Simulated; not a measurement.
# Cl3H3O4SiSn: single points with varied inputs

Aim: run Cl3H3O4SiSn under a spread of inputs, and see what each costs and gives.

The runs use an electronic-structure code, Gaussian basis; the settings change from run to run.

## 1. The molecule

An earlier PBE0-D4 in a triple-zeta def2 set relaxation fixed the geometry. Sn takes a core potential in def2 sets; no spin-orbit term is included.

SMILES `O[Si](O)(O)[O][Sn]([Cl])([Cl])[Cl]`, 12 atoms, charge 0, spin multiplicity 1.

Atoms are counted from 1 here; the program's logs count them from 0.

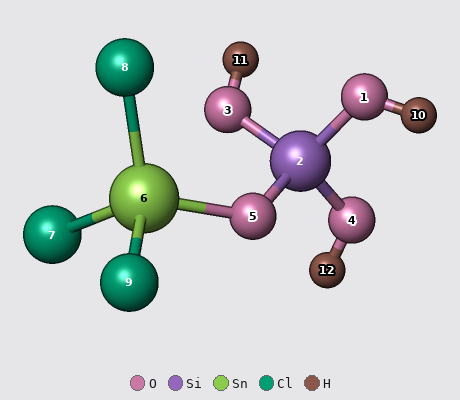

The structure; oxygen pink, silicon purple, tin green, chlorine teal, hydrogen brown; atoms are numbered from 1 in the order of the file.

## 2. PBEsol/def2-TZVPD

Options: charge -1, multiplicity 2, D3(BJ) with three-body dispersion.

File in.yaml:

```yaml
crystal:
  periodic: [false, false, false]
  atoms:
    - {symbol: O, position_ang: [-2.281440, -0.379958, 0.042660]}
    - {symbol: Si, position_ang: [-0.739287, -0.669624, -0.377778]}
    - {symbol: O, position_ang: [0.018867, -1.314913, 0.917040]}
    - {symbol: O, position_ang: [-0.785716, -1.608151, -1.707426]}
    - {symbol: O, position_ang: [0.144169, 0.665554, -0.698100]}
    - {symbol: Sn, position_ang: [1.398882, 1.505514, 0.503397]}
    - {symbol: Cl, position_ang: [3.312156, 0.257752, 0.649587]}
    - {symbol: Cl, position_ang: [0.488633, 1.876462, 2.569553]}
    - {symbol: Cl, position_ang: [1.907407, 3.518049, -0.462043]}
    - {symbol: H, position_ang: [-2.927086, -0.333146, -0.663651]}
    - {symbol: H, position_ang: [-0.471684, -1.900517, 1.494671]}
    - {symbol: H, position_ang: [0.012201, -1.672121, -2.233809]}
basis:
  gaussian: {orbitals: def2-TZVPD}
total_charge: -1
magnetization: {spin_polarized: true, initial_magnetization: 1}
hamiltonian: {xc: {name: PBEsol}, dispersion: d3bjatm}
output: {forces: true}
```

Launch:

```sh
dft run in.yaml --threads 5 --pin off --events-out ev --progress --plain --max-ram 66560MiB --backend cuda --devices 0, --max-vram 37GiB
```

Log, shortened:

```text
Functional definition: PBEsol
  name "PBEsol"
  cite "Perdew et al., Phys. Rev. Lett. 100, 136406 (2008) doi:10.1103/PhysRevLett.100.136406"
  cite "Perdew, Burke & Ernzerhof, Phys. Rev. Lett. 77, 3865 (1996) doi:10.1103/PhysRevLett.77.3865"
  parent pbesol
[...]
2408 factors; their error is unknown
[...]
mean field -59399.68870430 eV, -2182.8982973279 hartree, gradient 2.1e-5 eV, S^2 0.750513; 3 other end points of the search recorded, 0 dependent functions left out
[...]
reference -59399.68877957 eV, -2182.8983000939 hartree; 62, 61 occupied and 362, 363 virtual orbitals, 2408 factors
Total energy: -59399.91294248 eV, -2182.9065379289 hartree
Atom 0 at    -2.281440    -0.379958     0.042660 Å, force    -0.493265    -0.164596     0.706119 eV/Å
Atom 1 at    -0.739287    -0.669624    -0.377778 Å, force     1.174163     1.392975    -0.067740 eV/Å
Atom 2 at     0.018867    -1.314913     0.917040 Å, force     0.357123    -0.141261     0.007569 eV/Å
Atom 3 at    -0.785716    -1.608151    -1.707426 Å, force    -0.845815    -0.761611    -0.311646 eV/Å
Atom 4 at     0.144169     0.665554    -0.698100 Å, force    -1.740540    -1.232857    -1.519175 eV/Å
Atom 5 at     1.398882     1.505514     0.503397 Å, force     0.142413     0.051890     0.197024 eV/Å
Atom 6 at     3.312156     0.257752     0.649587 Å, force     2.127508    -1.415024     0.089897 eV/Å
Atom 7 at     0.488633     1.876462     2.569553 Å, force    -1.086233     0.421135     2.311371 eV/Å
Atom 8 at     1.907407     3.518049    -0.462043 Å, force     0.487215     2.097478    -1.081513 eV/Å
Atom 9 at    -2.927086    -0.333146    -0.663651 Å, force    -0.348007     0.050099    -0.492900 eV/Å
Atom 10 at    -0.471684    -1.900517     1.494671 Å, force    -0.357963    -0.386204     0.408046 eV/Å
Atom 11 at     0.012201    -1.672121    -2.233809 Å, force     0.583402     0.087976    -0.247051 eV/Å
Dipole moment:    -0.612263    -0.688898    -0.350084 e Å
```

Run time: 16 s. Hardware: 1 × H100 (card shared with other runs) with 5 threads of AMD EPYC 7R13, shared host; peak host memory 1 GiB.

Largest force 2.619 eV/Å, ⟨S²⟩ 0.751.

## 3. B3LYP/def2-SVP

Set apart from the defaults: atoms shaken by 0.15 Å, finite nuclei, a point charge of 1.00 e beside it, D4 dispersion, high accuracy.

File in.yaml:

```yaml
crystal:
  periodic: [false, false, false]
  atoms:
    - {symbol: O, position_ang: [-2.121308, -0.465984, -0.100421]}
    - {symbol: Si, position_ang: [-0.833842, -0.896702, -0.188157]}
    - {symbol: O, position_ang: [-0.182360, -1.400352, 1.136057]}
    - {symbol: O, position_ang: [-1.086245, -1.580337, -1.762854]}
    - {symbol: O, position_ang: [0.660726, 0.561930, -0.544858]}
    - {symbol: Sn, position_ang: [1.479641, 1.486081, 0.365071]}
    - {symbol: Cl, position_ang: [3.136070, 0.424999, 0.828072]}
    - {symbol: Cl, position_ang: [0.673236, 1.761096, 2.257175]}
    - {symbol: Cl, position_ang: [2.080562, 3.669098, -0.544161]}
    - {symbol: H, position_ang: [-2.916392, -0.124523, -0.870593]}
    - {symbol: H, position_ang: [-0.736786, -2.066622, 1.376946]}
    - {symbol: H, position_ang: [0.090487, -1.640831, -2.127619]}
basis:
  gaussian: {orbitals: def2-SVP, nuclear_model: gaussian, point_charges: [{charge: 1.00, position_ang: [5.832, 0.110, 0.879]}]}
hamiltonian: {xc: {name: B3LYP}, dispersion: d4}
accuracy: high
output: {forces: true}
```

Launch:

```sh
dft run in.yaml --threads 5 --pin off --events-out ev --progress --plain --max-ram 66560MiB --backend cpu
```

Log, shortened:

```text
Functional definition: B3LYP
  name "B3LYP"
  cite "Stephens, Devlin, Chabalowski & Frisch, J. Phys. Chem. 98, 11623 (1994) doi:10.1021/j100096a001"
  cite "Becke, Phys. Rev. A 38, 3098 (1988) doi:10.1103/PhysRevA.38.3098"
  cite "Lee, Yang & Parr, Phys. Rev. B 37, 785 (1988) doi:10.1103/PhysRevB.37.785"
  cite "Vosko, Wilk & Nusair, Can. J. Phys. 58, 1200 (1980) doi:10.1139/p80-159"
[...]
3703 factors; integrals over basis functions are off by at most 5.0e-8 eV
[...]
mean field -59493.42286004 eV, -2186.3429640160 hartree, gradient 4.2e-8 eV, S^2 0.000000; 0 other end points of the search recorded, 0 dependent functions left out
[...]
reference -59493.42291143 eV, -2186.3429659048 hartree; 61, 61 occupied and 108, 108 virtual orbitals, 3703 factors
Total energy: -59494.28609039 eV, -2186.3746871462 hartree
[...]
Atom 2 at    -0.182360    -1.400352     1.136057 Å, force     3.669219     1.532314     0.534158 eV/Å
Atom 3 at    -1.086245    -1.580337    -1.762854 Å, force     7.910670    -0.390668     0.015266 eV/Å
Atom 4 at     0.660726     0.561930    -0.544858 Å, force   -17.880641   -19.252478   -16.747399 eV/Å
Atom 5 at     1.479641     1.486081     0.365071 Å, force     9.069150    22.234280     7.757057 eV/Å
Atom 6 at     3.136070     0.424999     0.828072 Å, force    10.400701    -5.830189     2.414559 eV/Å
Atom 7 at     0.673236     1.761096     2.257175 Å, force    -3.112817     1.430322     6.949784 eV/Å
Atom 8 at     2.080562     3.669098    -0.544161 Å, force    -0.097940    -0.915136     0.300088 eV/Å
Atom 9 at    -2.916392    -0.124523    -0.870593 Å, force     3.906795    -1.737807     3.767014 eV/Å
Atom 10 at    -0.736786    -2.066622     1.376946 Å, force    -2.384936    -3.827263     2.497859 eV/Å
Atom 11 at     0.090487    -1.640831    -2.127619 Å, force    -5.278625     0.022416     0.996079 eV/Å
Dipole moment:    -1.727361    -0.967675    -0.247045 e Å
```

It took 11 s on 5 threads of AMD EPYC 7R13, shared host; peak memory 1.2 GiB.

Largest force 31.158 eV/Å, dipole 9.58 D.

## 4. r2SCAN50/def2-mTZVPP

Set apart from the defaults: atoms shaken by 0.03 Å, a point charge of 1.00 e beside it, D3(BJ) dispersion.

File in.yaml:

```yaml
crystal:
  periodic: [false, false, false]
  atoms:
    - {symbol: O, position_ang: [-2.283894, -0.362948, -0.022898]}
    - {symbol: Si, position_ang: [-0.789109, -0.665426, -0.369238]}
    - {symbol: O, position_ang: [-0.009992, -1.362676, 0.910809]}
    - {symbol: O, position_ang: [-0.801081, -1.626303, -1.726000]}
    - {symbol: O, position_ang: [0.161806, 0.646349, -0.670658]}
    - {symbol: Sn, position_ang: [1.361761, 1.522056, 0.542750]}
    - {symbol: Cl, position_ang: [3.376170, 0.249206, 0.635700]}
    - {symbol: Cl, position_ang: [0.467548, 1.905397, 2.578109]}
    - {symbol: Cl, position_ang: [1.913153, 3.523767, -0.474759]}
    - {symbol: H, position_ang: [-2.938974, -0.331755, -0.645854]}
    - {symbol: H, position_ang: [-0.470408, -1.897225, 1.563535]}
    - {symbol: H, position_ang: [0.004205, -1.685370, -2.241087]}
basis:
  gaussian: {orbitals: def2-mTZVPP, point_charges: [{charge: 1.00, position_ang: [6.571, 0.140, 0.294]}]}
hamiltonian: {xc: {name: r2SCAN50}, dispersion: d3bj}
```

Same command.

Log, shortened:

```text
Warning: the engine holds no damping parameters fitted to this dispersion correction and functional, so the run takes those fitted to r2scan50 beside the three-body term, which d3bj leaves out (hamiltonian.dispersion, under Limitations)
Functional definition: r2SCAN50
  name "r2SCAN50"
  cite "Bursch, Neugebauer, Ehlert & Grimme, J. Chem. Phys. 156, 134105 (2022) doi:10.1063/5.0086040"
  cite "Furness, Kaplan, Ning, Perdew & Sun, J. Phys. Chem. Lett. 11, 8208 (2020) doi:10.1021/acs.jpclett.0c02405"
  cite "Furness, Kaplan, Ning, Perdew & Sun, J. Phys. Chem. Lett. 11, 9248 (2020) doi:10.1021/acs.jpclett.0c03077"
  parent r2scan
[...]
2492 factors; their error is unknown
[...]
mean field -59519.44873995 eV, -2187.2993974618 hartree, gradient 1.2e-5 eV, S^2 0.000000; 0 other end points of the search recorded, 0 dependent functions left out
reference -59519.44874793 eV, -2187.2993977552 hartree; 61, 61 occupied and 194, 194 virtual orbitals, 2492 factors
Total energy: -59519.63575027 eV, -2187.3062699645 hartree
```

Wall time 9 s (5 threads of AMD EPYC 7R13, shared host); peak memory 1.2 GiB.

## 5. BHLYP/x2c-TZVPPall

Set apart from the defaults: D3(BJ) with three-body dispersion, high accuracy.

File in.yaml:

```yaml
crystal:
  periodic: [false, false, false]
  atoms:
    - {symbol: O, position_ang: [-2.281440, -0.379958, 0.042660]}
    - {symbol: Si, position_ang: [-0.739287, -0.669624, -0.377778]}
    - {symbol: O, position_ang: [0.018867, -1.314913, 0.917040]}
    - {symbol: O, position_ang: [-0.785716, -1.608151, -1.707426]}
    - {symbol: O, position_ang: [0.144169, 0.665554, -0.698100]}
    - {symbol: Sn, position_ang: [1.398882, 1.505514, 0.503397]}
    - {symbol: Cl, position_ang: [3.312156, 0.257752, 0.649587]}
    - {symbol: Cl, position_ang: [0.488633, 1.876462, 2.569553]}
    - {symbol: Cl, position_ang: [1.907407, 3.518049, -0.462043]}
    - {symbol: H, position_ang: [-2.927086, -0.333146, -0.663651]}
    - {symbol: H, position_ang: [-0.471684, -1.900517, 1.494671]}
    - {symbol: H, position_ang: [0.012201, -1.672121, -2.233809]}
basis:
  gaussian: {orbitals: x2c-TZVPPall}
hamiltonian: {xc: {name: BHLYP}, dispersion: d3bjatm}
accuracy: high
output: {forces: true}
```

Launch:

```sh
dft run in.yaml --threads 5 --pin off --events-out ev --progress --plain --max-ram 66560MiB --backend cuda --devices 0, --max-vram 37GiB
```

Log, shortened:

```text
Functional definition: BHLYP
  name "BHLYP"
  cite "Becke, J. Chem. Phys. 98, 1372 (1993) doi:10.1063/1.464304"
  cite "Becke, Phys. Rev. A 38, 3098 (1988) doi:10.1103/PhysRevA.38.3098"
  cite "Lee, Yang & Parr, Phys. Rev. B 37, 785 (1988) doi:10.1103/PhysRevB.37.785"
[...]
6635 factors; integrals over basis functions are off by at most 1.6e-7 eV
[...]
mean field -221907.49322530 eV, -8154.9499617285 hartree, gradient 6.3e-8 eV, S^2 0.000000; 0 other end points of the search recorded, 0 dependent functions left out
[...]
reference -221907.49326267 eV, -8154.9499631020 hartree; 75, 75 occupied and 319, 319 virtual orbitals, 6635 factors
Total energy: -221908.19595110 eV, -8154.9757864254 hartree
Relativity: scalar
Atom 0 at    -2.281440    -0.379958     0.042660 Å, force     0.055758    -0.054754    -0.549658 eV/Å
[...]
Atom 2 at     0.018867    -1.314913     0.917040 Å, force    -0.506139    -0.175592    -0.014094 eV/Å
Atom 3 at    -0.785716    -1.608151    -1.707426 Å, force     0.512775     0.205786     0.082377 eV/Å
Atom 4 at     0.144169     0.665554    -0.698100 Å, force    -0.161822    -0.382800     0.307657 eV/Å
Atom 5 at     1.398882     1.505514     0.503397 Å, force    -0.090835    -0.048113    -0.124806 eV/Å
Atom 6 at     3.312156     0.257752     0.649587 Å, force    -0.023554     0.000735    -0.002994 eV/Å
Atom 7 at     0.488633     1.876462     2.569553 Å, force    -0.000781    -0.014064    -0.025266 eV/Å
Atom 8 at     1.907407     3.518049    -0.462043 Å, force    -0.002344    -0.003116     0.004117 eV/Å
Atom 9 at    -2.927086    -0.333146    -0.663651 Å, force     0.350134    -0.022671     0.428994 eV/Å
Atom 10 at    -0.471684    -1.900517     1.494671 Å, force     0.307442     0.336655    -0.319385 eV/Å
Atom 11 at     0.012201    -1.672121    -2.233809 Å, force    -0.478834     0.021000     0.285112 eV/Å
Dipole moment:    -0.203694    -0.332529    -0.178402 e Å
```

Run time: 13 s. Hardware: 1 × H100 (card shared with other runs) with 5 threads of AMD EPYC 7R13, shared host; peak host memory 1.8 GiB.

Largest force 0.559 eV/Å, dipole 2.06 D.

[end of part 1 of 2]
